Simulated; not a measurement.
## Hf$_{8}$O$_{16}$F: geometry relaxation (part 1 of 7)

Hf$_{8}$O$_{16}$F (slab, 25 atoms in the cell), computed with DFT PBE+D3(BJ), scalar-relativistic, plane waves, PAW, spin-polarised.

The structure derives from an entry of the Crystallography Open Database. The input holds or restrains some coordinates. Forces given for the steps count only the free coordinates. It belongs to a series of runs on one base structure; here: 1 F a cell, anchor, over a top O site. Figures and captions count atoms from 1; the log counts them from 0 in places.

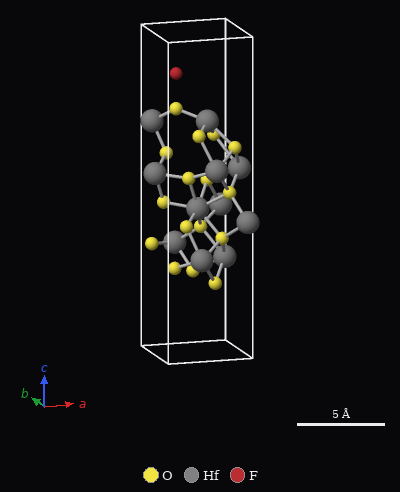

*The input geometry (ball-and-stick view of the cell of the calculation, with the vacuum cut short, seen slightly off an axis). An atom can appear more than once, as a periodic image.*

Input file:
```yaml
crystal:
  lattice:
    - [5.1260959524, 0.0, 0.0]
    - [0.0, 5.2021810351, 0.0]
    - [0.0, 0.0, 27.7472086972]
  atoms:
    - { symbol: O, position: [0.6347922145, 0.2419181658, 0.2883172894] }
    - { symbol: O, position: [0.5361300048, 0.7580818342, 0.2961752935] }
    - { symbol: O, position: [0.1832406033, 0.3358219391, 0.3220681421] }
    - { symbol: Hf, position: [0.8445046145, 0.5424419734, 0.3315124604] }
    - { symbol: Hf, position: [0.4118787145, 0.0424419734, 0.3472748594] }
    - { symbol: O, position: [0.0731427256, 0.8358219391, 0.3567191777] }
    - { symbol: O, position: [0.7202533241, 0.2580818342, 0.3826120262] }
    - { symbol: O, position: [0.6215911145, 0.7419181658, 0.3904700304] }
    - { symbol: O, position: [0.268701713, 0.1641780609, 0.4163628789] }
    - { symbol: Hf, position: [0.9299657241, 0.9575580266, 0.4258071973] }
    - { symbol: Hf, position: [0.4973398241, 0.4575580266, 0.4415695962] }
    - { symbol: O, position: [0.1586038353, 0.6641780609, 0.4510139146] }
    - { symbol: O, position: [0.80594215, 0.2460644601, 0.4796778078] }
    - { symbol: O, position: [0.7067390587, 0.7615640957, 0.4885251076] }
    - { symbol: O, position: [0.3491442845, 0.3320972094, 0.5124346273] }
    - { symbol: Hf, position: [0.0175368297, 0.5413109466, 0.5188912913] }
    - { symbol: Hf, position: [0.5904579054, 0.0520259959, 0.5359348475] }
    - { symbol: O, position: [0.2455561563, 0.8350207791, 0.5484930364] }
    - { symbol: O, position: [0.8783700586, 0.2748950966, 0.5740721003] }
    - { symbol: O, position: [0.7865196783, 0.7638675801, 0.5848979721] }
    - { symbol: O, position: [0.4223972246, 0.180770224, 0.6072264703] }
    - { symbol: Hf, position: [0.1146507148, 0.9534605393, 0.6142279148] }
    - { symbol: Hf, position: [0.6193642472, 0.4853910928, 0.6257147004] }
    - { symbol: O, position: [0.3129571368, 0.6861992299, 0.6481802533] }
    - { symbol: F, position: [0.3129571368, 0.6861992299, 0.7235031451], spin: 1.0 }
basis:
  ecutwfc: 420
kpoints:
  mp_grid: { grid: [3, 3, 1] }
hamiltonian:
  xc: pbe
  dispersion: d3bj
scf:
  occupations: { method: gaussian, width: 0.05 }
output:
  forces: true
  eigenvalues: true
  populations: true
  write_density: true
  write_potential: true
  elf: true
  volumetric_format: npy
magnetization:
  spin_polarized: true
relax:
  adjacent_minimum: "off"
  f_tol: 0.04
  max_steps: 100
  constraints: [{ sites: [0, 1, 2, 3, 4, 5, 6, 7, 8, 9, 10, 11] }]
efield:
  axis: 3
  dipole_correction: true
  ramp_width: 0.04
```

Command:
```bash
dft run input.yaml --threads 8 --pin off --max-ram 20480MiB --backend cpu --events-out ev --progress --plain --runs-dir out
```

The program's output:
```
Engine: dft, x86_64-unknown-linux-gnu
Pseudopotentials: kind: paw
Pseudopotential: O, paw, valence charge 6, recommended cutoff 420 eV (normal), O.paw
Pseudopotential: Hf, paw, valence charge 26, recommended cutoff 420 eV (normal), Hf.paw
Pseudopotential: F, paw, valence charge 7, recommended cutoff 420 eV (normal), F.paw
Functional definition: PBE
  parameter kappa = 0.804
  parameter beta = 0.06672455060314922
  exchange = pbe_x(kappa = kappa, mu = beta*pi^2/3)
  correlation = pbe_c(beta = beta)
Crystal: 25 atoms, lattice volume = 739.931 Å³
Basis set: ecut = 420 eV, 14529 PW (Γ), exchange–correlation on 72×72×384 points (8 copies of the dense FFT grid, shifted against one another)
Bands: 188, of which v1, the nominal top of the filled ones, is band 156 counted from 1 (155 counted from 0)
Symmetry: 1 space group operations
k-points: 5 of 9 (time reversal used)
Non-local potential: O, projectors of the file, l = 0: 2, l = 1: 2, l = 2: 1
Non-local potential: Hf, projectors of the file, l = 0: 3, l = 1: 2, l = 2: 2, l = 3: 3
Non-local potential: F, projectors of the file, l = 0: 2, l = 1: 2, l = 2: 1
PAW form: soft (Blöchl's): semilocal exchange-correlation on the pseudo side does not see the compensation charge
PAW one-centre angular grid: O, 110 points (default); XC on 64 Gauss nodes
PAW one-centre angular grid: Hf, 590 points (default); XC on 64 Gauss nodes
PAW one-centre angular grid: F, 110 points (default); XC on 64 Gauss nodes
Initial density: superposition of atomic densities (neutral atoms: chi_scale 0, normalization atom)
Starting moments: Σ|m| = 1 μB on 1 of 25 sites
Initial wavefunctions: pseudopotential atomic-orbital guess
Functional: x = pbe(κ = 0.804, μ = 0.2195149727645171), c = pbe(β = 0.06672455060314922)
```

Run time: the PBE+D3(BJ) relaxation behind this (25 atoms in its input) took 10 min (wall time) on 8 threads of Intel Xeon 6975P-C (Granite Rapids), with a peak memory of 5.3 GiB. The host was shared, and the program was a development build.
